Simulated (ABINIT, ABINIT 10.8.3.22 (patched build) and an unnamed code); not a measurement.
# Do two plane-wave codes agree on LiBH4 (F-43m)?

At matched settings, how closely do two programs agree for LiBH4 (F-43m)?

Main program and level: ABINIT 10.8.3.22 (patched build) and the unnamed code; PBEsol and many-body steps on it, plane waves.

### Step 1. Set-up

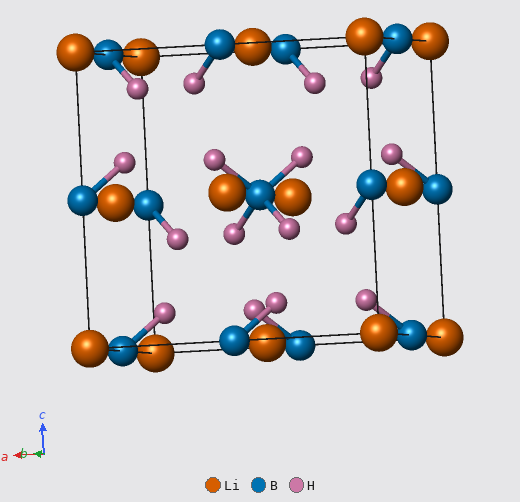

The starting structure, seen from a free direction (lithium orange, boron blue, hydrogen pink). This picture shows the conventional cell, with its axes. Some periodic images of atoms are drawn too.

Coordinates:

```cif
data_structure
_symmetry_space_group_name_H-M 'F-43m'
_symmetry_Int_Tables_number 216
_cell_length_a 5.7106
_cell_length_b 5.7106
_cell_length_c 5.7106
_cell_angle_alpha 90.000
_cell_angle_beta 90.000
_cell_angle_gamma 90.000
_cell_volume 186.23
loop_
_atom_site_label
_atom_site_type_symbol
_atom_site_symmetry_multiplicity
_atom_site_Wyckoff_symbol
_atom_site_fract_x
_atom_site_fract_y
_atom_site_fract_z
_atom_site_occupancy
Li1 Li 4 a 0.00000 0.00000 0.00000 1
B1 B 4 b 0.50000 0.00000 0.00000 1
H1 H 16 e 0.37679 0.12321 0.87679 1
```

The cell and positions are those that the Materials Project relaxed with its own functionals (PBE, PBE+U or r2SCAN), kept fixed.

### Step 2. Empty states on the mesh, 4×4×4 mesh, 157 bands

This step: ABINIT 10.8.3.22 (patched build); DFT, PBEsol, plane waves, norm-conserving pseudopotentials.

The sums over transitions need many empty states on a uniform mesh; this step solves for them.

run.abi

```
acell 3*1.0 Angstrom
rprim 
  0.000000000000 2.855319000000 2.855319000000
  2.855319000000 0.000000000000 2.855319000000
  2.855319000000 2.855319000000 -0.000000000000
ntypat 3
znucl 3 5 1
natom 6
typat 1 2 3 3 3 3
xred 
  0.000000000000 0.000000000000 0.000000000000
  0.500000000000 0.500000000000 0.500000000000
  0.376786667500 0.376786667500 0.376786667500
  0.869639997500 0.376786667500 0.376786667500
  0.376786667500 0.376786667500 0.869639997500
  0.376786667500 0.869639997500 0.376786667500
pp_dirpath "pseudos"
pseudos "Li.upf, B.upf, H.upf"
ecut 34
ngkpt 4 4 4
nshiftk 1
shiftk 0 0 0
kptopt 1
chksymbreak 0
iscf -2
irdden 1
istwfk *1
nband 157
nbdbuf 14
tolwfr 1e-09
nstep 60
prtvol 0
indata_prefix "in"
outdata_prefix "out"
tmpdata_prefix "tmp"
```

Launch:

```console
$ abinit run.abi > log
```

Numbers of over 12 decimals in the logs are rounded to 6 here.

Log:

```text
.Version 10.8.3.22 of ABINIT. v10.8.2 released Aug 2026.

 Symmetries : space group F-4 3 m (#216); Bravais cF (face-center cubic)
[... echo of the input left out ...]
== DATASET  1 ==================================================================
-   mpi_nproc: 1, omp_nthreads: -1 (-1 if OMP is not activated)

--- !DatasetInfo
iteration_state: {dtset: 1, }
dimensions: {natom: 6, nkpt: 8, mband: 157, nsppol: 1, nspinor: 1, nspden: 1, mpw: 2996, }
cutoff_energies: {ecut:  34.0, pawecutdg:  -1.0, }
[...]
3.84443    3.89112    3.89112    3.89112    4.05679    4.05679    4.16467    4.21194
   4.21194    4.21194    4.25436    4.25436    4.25436    4.27851    4.32857    4.32932
   4.33094    4.33449    4.34123    4.34347    4.34440
 prteigrs : prtvol=0 or 1, do not print more k-points.

== END DATASET(S) ==============================================================
================================================================================

 -outvars: echo values of variables after computation  --------
            nband         157
             nkpt           8
          spgroup         216
 [... the other variables as echoed above ...]

 Calculation completed.
```

Elapsed: 97 s, on 1 MPI rank of Arm Neoverse V2, shared host; peak memory 0.13 GiB.

Numbers from this step:

```
gap                                                           : 5.992 eV
k of the valence top                                          : 0, 0, 0
k of the conduction bottom                                    : 0.5, 0, 0
least direct gap                                              : 6.297 eV
k points computed                                             : 8
lowest point of the top converged band, above the valence top : 113.4688 eV
```

On this mesh the gap is 5.992 eV.

The density comes from a self-consistent run that is not shown.

### Step 3. Screening, 4×4×4 mesh, 61 bands, screening to 141.5 eV

The RPA dielectric matrix is built and inverted for each q.

This step: RPA screening on PBEsol, plane waves, norm-conserving pseudopotentials.

run.abi, as its differences from that of step 2:

```diff
@@ -24,10 +24,11 @@
 chksymbreak 0
-iscf -2
-irdden 1
 istwfk *1
-nband 157
-nbdbuf 14
-tolwfr 1e-09
-nstep 60
-prtvol 0
+occopt 1
+irdwfk 1
+optdriver 3
+nband 61
+ecuteps 5.2
+inclvkb 2
+awtr 1
+symchi 1
 indata_prefix "in"
```

Launch:

```console
$ abinit run.abi > log
```

Log:

```text
.Version 10.8.3.22 of ABINIT. v10.8.2 released Aug 2026.

 Symmetries : space group F-4 3 m (#216); Bravais cF (face-center cubic)
[... echo of the input left out ...]
== DATASET  1 ==================================================================
-   mpi_nproc: 1, omp_nthreads: -1 (-1 if OMP is not activated)

--- !DatasetInfo
iteration_state: {dtset: 1, }
dimensions: {natom: 6, nkpt: 8, mband: 61, nsppol: 1, nspinor: 1, nspden: 1, mpw: 2996, }
cutoff_energies: {ecut:  34.0, pawecutdg:  -1.0, }
electrons: {nelect:   1.00000000E+01, charge:   0.00000000E+00, occopt:   1.00000000E+00, tsmear:   1.00000000E-02, }

 SCREENING: Calculation of the susceptibility and dielectric matrices

 Based on a program developped by R.W. Godby, V. Olevano, G. Onida, and L. Reining.
 Incorporated in ABINIT by V. Olevano, G.-M. Rignanese, and M. Torrent.
.Using double precision arithmetic ; gwpc =  8

[... cell and pseudopotentials left out ...]
--------------------------------------------------------------------------------

 ==== K-mesh for the wavefunctions ====
 Number of points in the irreducible wedge :     8
[... list of points left out ...]
 Together with 24 symmetry operations and time-reversal symmetry
 yields    64 points in the full Brillouin Zone.

 ==== Q-mesh for the screening function ====
 Number of points in the irreducible wedge :     8
[... list of points left out ...]
 Together with 24 symmetry operations and time-reversal symmetry
 yields    64 points in the full Brillouin Zone.

 setmesh: FFT mesh size selected  =    27x   27x   27
          total number of points  =        19683

 vcoul_init : cutoff-mode = AUXILIARY_FUNCTION
 q-points for optical limit:   1
     1)      0.000010    0.000020    0.000030

- screening: taking advantage of time-reversal symmetry
- Maximum band index for partially occupied states nbvw = 5
- Remaining bands to be divided among processors   nbcw = 56
- Number of bands treated by each node ~56

 Number of electrons calculated from density =   10.0000; Expected =   10.0000
 average of density, n =  0.031828
 r_s =    1.9575
 omega_plasma =   17.2092 [eV]

 calculating chi0 at frequencies [eV] :
  1    0.000000E+00    0.000000E+00
  2    0.000000E+00    1.720919E+01

--------------------------------------------------------------------------------
  q-point number  1        q = ( 0.000000, 0.000000, 0.000000) [r.l.u.]
--------------------------------------------------------------------------------
[... chi0 elements left out ...]
 For q-point:  0.000010 0.000020 0.000030
  dielectric constant =   2.8962
  dielectric constant without local fields =   3.2688

  Average fulfillment of the sum rule on Im[epsilon] for q-point    1 :     74.46  [%]
[... wings left out ...]
  q-point number  2        q = ( 0.250000, 0.000000, 0.000000) [r.l.u.]
--------------------------------------------------------------------------------
[... chi0 elements left out ...]
  Average fulfillment of the sum rule on Im[epsilon] for q-point    2 :     85.57  [%]

 [... 6 further q-points ...]
```

Elapsed: 15 s, on 1 MPI rank; peak memory 0.24 GiB.

This step gave:

```yaml
eps_infinity_with_local_fields_on_this_mesh_along_the_program_s_q_direction: 2.896
the_same_without_local_fields: 3.269
plasma_frequency: 17.21 eV
plane_waves_in_the_screening_matrix: 169
```

Local fields lower ε∞ by 11 %. On a Γ-centred mesh this coarse the value itself is usually too large, while a short band sum pulls it down.

### Step 4. ABINIT, norm-conserving, Godby-Needs plasmon pole

The self-energy is evaluated for the states that the input lists, and the levels follow from it, in one-shot runs by the linearised quasiparticle equation.

This step: G0W0 on PBEsol, plane waves, norm-conserving pseudopotentials.

run.abi, as its differences from that of step 3:

```diff
@@ -27,8 +27,17 @@
 irdwfk 1
-optdriver 3
+optdriver 4
 nband 61
+gwcalctyp 0
+ecutsigx 34
+symsigma 1
+nkptgw 2
+kptgw 
+  0.0000000000 0.0000000000 0.0000000000
+  0.5000000000 0.0000000000 0.0000000000
+bdgw 
+  3 9
+  4 8
 ecuteps 5.2
-inclvkb 2
-awtr 1
-symchi 1
+irdscr 1
+ppmodel 1
 indata_prefix "in"
```

Launch:

```console
$ abinit run.abi > log
```

Log:

```text
.Version 10.8.3.22 of ABINIT. v10.8.2 released Aug 2026.

 Symmetries : space group F-4 3 m (#216); Bravais cF (face-center cubic)
[... echo of the input left out ...]
== DATASET  1 ==================================================================
-   mpi_nproc: 1, omp_nthreads: -1 (-1 if OMP is not activated)

--- !DatasetInfo
iteration_state: {dtset: 1, }
dimensions: {natom: 6, nkpt: 8, mband: 61, nsppol: 1, nspinor: 1, nspden: 1, mpw: 2996, }
cutoff_energies: {ecut:  34.0, pawecutdg:  -1.0, }
electrons: {nelect:   1.00000000E+01, charge:   0.00000000E+00, occopt:   1.00000000E+00, tsmear:   1.00000000E-02, }

 SIGMA: Calculation of the GW corrections

 Based on a program developped by R.W. Godby, V. Olevano, G. Onida, and L. Reining.
 Incorporated in ABINIT by V. Olevano, G.-M. Rignanese, and M. Torrent.
.Using double precision arithmetic ; gwpc =  8

[... cell and pseudopotentials left out ...]
--------------------------------------------------------------------------------

 ==== K-mesh for the wavefunctions ====
 Number of points in the irreducible wedge :     8
[... list of points left out ...]
 Together with 24 symmetry operations and time-reversal symmetry
 yields    64 points in the full Brillouin Zone.

 ==== Q-mesh for screening function ====
 Number of points in the irreducible wedge :     8
[... list of points left out ...]
 Together with 24 symmetry operations and time-reversal symmetry
 yields    64 points in the full Brillouin Zone.

 vcoul_init : cutoff-mode = AUXILIARY_FUNCTION
 q-points for optical limit:   1
     1)      0.000010    0.000020    0.000030
 setmesh: FFT mesh size selected  =    45x   45x   45
          total number of points  =        91125

 Number of electrons calculated from density =   10.0000; Expected =   10.0000
 average of density, n =  0.031828
 r_s =    1.9575
 omega_plasma =   17.2092 [eV]

 === KS Band Gaps ===
  >>>> For spin  1
   Minimum direct gap =   6.2975 [eV], located at k-point      :   0.5000  0.0000  0.0000
   Fundamental gap    =   5.9924 [eV], Top of valence bands at :   0.0000  0.0000  0.0000
                                       Bottom of conduction at :   0.5000  0.0000  0.0000
 SIGMA fundamental parameters:
 PLASMON POLE MODEL  1
 number of plane-waves for SigmaX                 2975
 number of plane-waves for SigmaC and W            169
 number of plane-waves for wavefunctions          2975
 number of bands                                    61
 number of independent spin polarizations            1
 number of spinorial components                      1
 number of k-points in IBZ                           8
 number of q-points in IBZ                           8
 number of symmetry operations                      24
 number of k-points in BZ                           64
 number of q-points in BZ                           64
 number of frequencies for dSigma/dE                 9
 frequency step for dSigma/dE [eV]                0.25
 number of omega for Sigma on real axis              0
 max omega for Sigma on real axis  [eV]           0.00
 zcut for avoiding poles [eV]                     0.10

 EPSILON^-1 parameters (SCR file):
 dimension of the eps^-1 matrix on file            169
 dimension of the eps^-1 matrix used               169
 number of plane-waves for wavefunctions          2975
 number of bands                                    61
 number of q-points in IBZ                           8
 number of frequencies                               2
 number of real frequencies                          1
 number of imag frequencies                          1

 matrix elements of self-energy operator (all in [eV])

 Perturbative Calculation

--- !SelfEnergy_ee
iteration_state: {dtset: 1, }
kpoint     : [   0.000,    0.000,    0.000, ]
spin       : 1
KS_gap     :    7.219
QP_gap     :    9.838
Delta_QP_KS:    2.620
data: !SigmaeeData |
     Band     E0 <VxcDFT>   SigX SigC(E0)      Z dSigC/dE  Sig(E)    E-E0       E
        3  -1.929 -12.774 -16.783   2.201   0.797  -0.254 -14.216  -1.442  -3.371
        4  -1.929 -12.774 -16.783   2.201   0.797  -0.254 -14.216  -1.442  -3.371
        5  -1.929 -12.774 -16.783   2.201   0.797  -0.254 -14.216  -1.442  -3.371
        6   5.290  -9.998  -5.046  -3.518   0.822  -0.217  -8.820   1.178   6.468
        7   6.874  -8.805  -3.908  -3.385   0.834  -0.199  -7.544   1.261   8.134
        8   6.874  -8.805  -3.908  -3.385   0.834  -0.199  -7.544   1.261   8.134
[...]
--- !SelfEnergy_ee
iteration_state: {dtset: 1, }
kpoint     : [   0.500,    0.000,    0.000, ]
spin       : 1
KS_gap     :    6.297
QP_gap     :    8.789
Delta_QP_KS:    2.491
data: !SigmaeeData |
     Band     E0 <VxcDFT>   SigX SigC(E0)      Z dSigC/dE  Sig(E)    E-E0       E
[...]
6   4.063  -8.521  -4.170  -3.134   0.838  -0.193  -7.501   1.019   5.083
        7   6.420  -7.795  -3.007  -3.381   0.841  -0.189  -6.611   1.183   7.604
        8   6.420  -7.795  -3.007  -3.381   0.841  -0.189  -6.611   1.183   7.604

== END DATASET(S) ==============================================================
================================================================================

 -outvars: echo values of variables after computation  --------
           etotal      0.0000000000E+00
            nband          61
             nkpt           8
          spgroup         216
 [... the other variables as echoed above ...]

 Calculation completed.
```

Run time: 11 s. Hardware: 1 MPI rank; peak memory 0.25 GiB.

Numbers from this step:

```yaml
g0w0_gap_on_the_points_computed: 8.454 eV
starting_gap_on_the_mesh: 5.992 eV
k_of_the_valence_top: 0, 0, 0
k_of_the_conduction_bottom: 0.5, 0, 0
z_at_the_valence_top: 0.797
z_at_the_conduction_bottom: 0.838
least_direct_g0w0_gap_on_the_computed_points: 8.789 eV
```

The gap on the mesh goes from 5.99 eV to 8.45 eV, a correction of +2.46 eV.

### Step 5. Screening, 4×4×4 mesh, 61 bands, screening to 141.5 eV

This step: RPA screening on PBEsol, plane waves, norm-conserving pseudopotentials.

run.abi, as its differences from that of step 4:

```diff
@@ -27,17 +27,14 @@
 irdwfk 1
-optdriver 4
+optdriver 3
 nband 61
-gwcalctyp 0
-ecutsigx 34
-symsigma 1
-nkptgw 2
-kptgw 
-  0.0000000000 0.0000000000 0.0000000000
-  0.5000000000 0.0000000000 0.0000000000
-bdgw 
-  3 9
-  4 8
 ecuteps 5.2
-irdscr 1
-ppmodel 1
+inclvkb 2
+awtr 1
+symchi 1
+gwcalctyp 2
+nfreqre 16
+freqremax 40 eV
+nfreqim 8
+spmeth 1
+nomegasf 120
 indata_prefix "in"
```

Launch:

```console
$ abinit run.abi > log
```

Log:

```text
.Version 10.8.3.22 of ABINIT. v10.8.2 released Aug 2026.

 Symmetries : space group F-4 3 m (#216); Bravais cF (face-center cubic)
[... echo of the input left out ...]
== DATASET  1 ==================================================================
-   mpi_nproc: 1, omp_nthreads: -1 (-1 if OMP is not activated)

--- !DatasetInfo
iteration_state: {dtset: 1, }
dimensions: {natom: 6, nkpt: 8, mband: 61, nsppol: 1, nspinor: 1, nspden: 1, mpw: 2996, }
cutoff_energies: {ecut:  34.0, pawecutdg:  -1.0, }
electrons: {nelect:   1.00000000E+01, charge:   0.00000000E+00, occopt:   1.00000000E+00, tsmear:   1.00000000E-02, }

 SCREENING: Calculation of the susceptibility and dielectric matrices

 Based on a program developped by R.W. Godby, V. Olevano, G. Onida, and L. Reining.
 Incorporated in ABINIT by V. Olevano, G.-M. Rignanese, and M. Torrent.
.Using double precision arithmetic ; gwpc =  8

[... cell and pseudopotentials left out ...]
--------------------------------------------------------------------------------

 ==== K-mesh for the wavefunctions ====
 Number of points in the irreducible wedge :     8
[... list of points left out ...]
 Together with 24 symmetry operations and time-reversal symmetry
 yields    64 points in the full Brillouin Zone.

 ==== Q-mesh for the screening function ====
 Number of points in the irreducible wedge :     8
[... list of points left out ...]
 Together with 24 symmetry operations and time-reversal symmetry
 yields    64 points in the full Brillouin Zone.

 setmesh: FFT mesh size selected  =    27x   27x   27
          total number of points  =        19683

 vcoul_init : cutoff-mode = AUXILIARY_FUNCTION
 q-points for optical limit:   1
     1)      0.000010    0.000020    0.000030

- screening: taking advantage of time-reversal symmetry
- Maximum band index for partially occupied states nbvw = 5
- Remaining bands to be divided among processors   nbcw = 56
- Number of bands treated by each node ~56

 Number of electrons calculated from density =   10.0000; Expected =   10.0000
 average of density, n =  0.031828
 r_s =    1.9575
 omega_plasma =   17.2092 [eV]

 calculating chi0 at frequencies [eV] :
  1    0.000000E+00    0.000000E+00
  2    2.666667E+00    0.000000E+00
  3    5.333333E+00    0.000000E+00
[...]
23    0.000000E+00    4.382880E+01
 24    0.000000E+00    6.171143E+01

--------------------------------------------------------------------------------
  q-point number  1        q = ( 0.000000, 0.000000, 0.000000) [r.l.u.]
--------------------------------------------------------------------------------
[... chi0 elements left out ...]
  [... further frequencies ...]

 No. of calculated frequencies >  15, stop printing
 For q-point:  0.000010 0.000020 0.000030
  dielectric constant =   2.9022
  dielectric constant without local fields =   3.2766

  Average fulfillment of the sum rule on Im[epsilon] for q-point    1 :     74.46  [%]
[... wings left out ...]
  q-point number  2        q = ( 0.250000, 0.000000, 0.000000) [r.l.u.]
--------------------------------------------------------------------------------
[... chi0 elements left out ...]
  [... further frequencies ...]

 No. of calculated frequencies >  15, stop printing
  Average fulfillment of the sum rule on Im[epsilon] for q-point    2 :     85.57  [%]

 [... 6 further q-points ...]
```

It took 25 s on 1 MPI rank; peak memory 0.3 GiB.

Numbers from this step:

| Item | Value |
| --- | --- |
| ε∞ with local fields, on this mesh, along the program's q direction | 2.902 |
| the same without local fields | 3.277 |
| plasma frequency | 17.21 eV |
| plane waves in the screening matrix | 169 |

(Part 1 of 2 ends here.)

[Paths, hosts, dates, memory and timing lines, banners, echoed tables and standing remarks are left out of the program output.]

[Logs are printed without paths, hosts, clocks, repeated set-up lines and the standing remarks that a program may print on its own settings, such as how far it seeks lower states.]

[Runs of the session that timed out or met a known fault of the program may be left out.]

[Hosts, paths, dates, database ids (printed as entryN), source tags and the programs' standing remarks are cut or masked in the printed files.]

[G0W0 gaps are taken among the corrected bands and points alone; a level outside them can change the order at an edge.]

[Where the unnamed code stands beside ABINIT at settings called matched, ABINIT's density can come from a denser mesh and the files from another edition; pairs whose starting gaps differed by over 0.03 eV were left out, so agreement reads better than it is.]
